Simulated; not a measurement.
# The band structure of WSe₂, by element

Three layers of WSe₂, with a = 3.298 Å in the plane. An r²SCAN calculation with spin–orbit coupling by the program (a plane-wave cutoff of 500 eV and 12 × 12 × 1 k-points). The size of the dots shows how much of each state lies on each element, as shares of the weight projected on atoms.

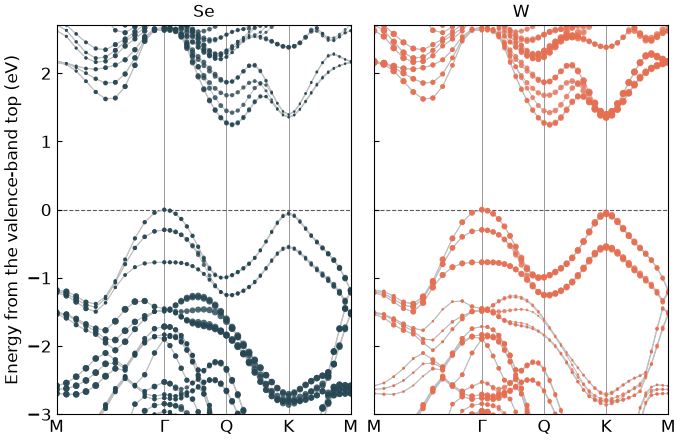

At the valence-band top, at Γ, 65 % of the weight lies on W and 35 % on Se. At the conduction-band bottom, between Q and K (about 9 % of the way from Q), 60 % of the weight lies on W and 40 % on Se. On the lines shown, the highest filled state is at Γ, the lowest empty one between Q and K (about 9 % of the way from Q). The gap between them is 1.24 eV and indirect; the smallest vertical gap is 1.39 eV, at K.

Cost of the run (SCF and bands, r2SCAN+D3(BJ), spin-orbit, WSe2, 9 atoms, k-mesh 12×12×1, cutoff 500 eV): 11 min of wall time on 4 threads of Arm Neoverse V2, shared host.
